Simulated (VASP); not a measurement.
# Atomic motion in the optical modes of NbAs₂

NbAs₂ in the monoclinic space group C2/m. Drawn are three of the zone-centre modes. The arrows give direction and relative size of each atom's displacement. Modes computed with LDA in VASP, at the computed lattice constants.

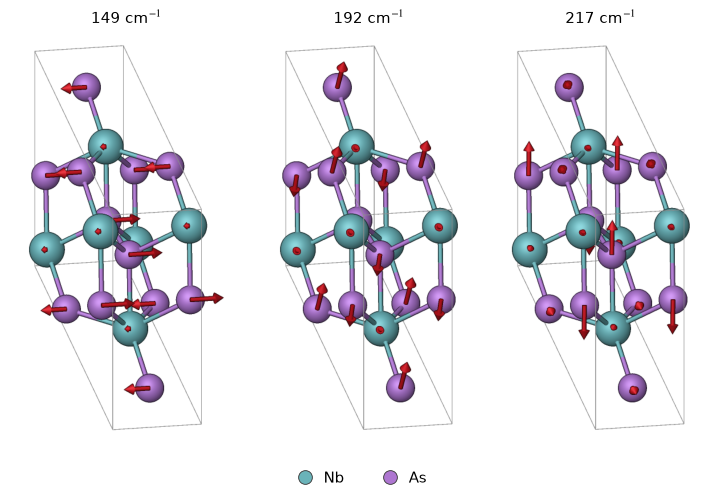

- The mode at 149 cm⁻¹: As has 98 % of the kinetic energy.
- The mode at 192 cm⁻¹: As has 94 % of the kinetic energy.
- The mode at 217 cm⁻¹: As has 96 % of the kinetic energy.

Measured cost: 12 min on 8 MPI ranks of AMD EPYC 9R45 (Zen 5), shared host (VASP, finite displacements, LDA, NbAs2, 6 atoms, k-mesh 10×10×10, cutoff 450 eV).
